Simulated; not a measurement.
# The band structure of BAs by LDA and PBE

BAs in the cubic space group F4̄3m, with a = 4.777 Å. The same cell and path were run with LDA and PBE. Each set has its zero at its own valence-band top.

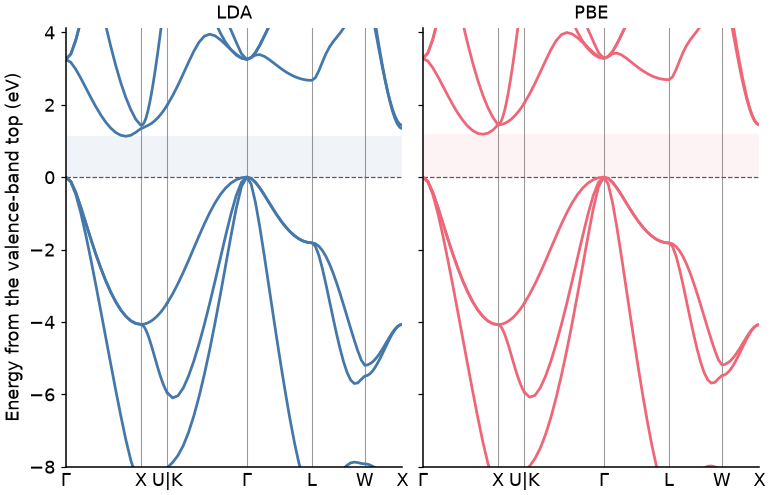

| functional | gap on the path (eV) | smallest vertical gap (eV) | valence top | conduction bottom |
| --- | --- | --- | --- | --- |
| LDA | 1.13 | 3.25 | Γ | between X and Γ (about 20 % of the way from X) |
| PBE | 1.18 | 3.28 | Γ | between X and Γ (about 20 % of the way from X) |

PBE gives the widest gap on this path, 1.18 eV, and LDA the narrowest, 1.13 eV: 0.05 eV apart. Both band edges stay at the same points. The run leaves out spin–orbit coupling, which splits some of these bands by up to a few tenths of an eV.

Values given without a source come from calculations.

Run times and hardware (SCF, bands and DOS, BAs, 2 atoms, k-mesh 14×14×14, cutoff 420 eV, dense mesh 24×24×24), all on 4 threads of Intel Xeon at 2.60GHz (Ice Lake), shared host:

| level | wall time |
| --- | --- |
| PBE | 3.5 s |
| LDA | 3.6 s |
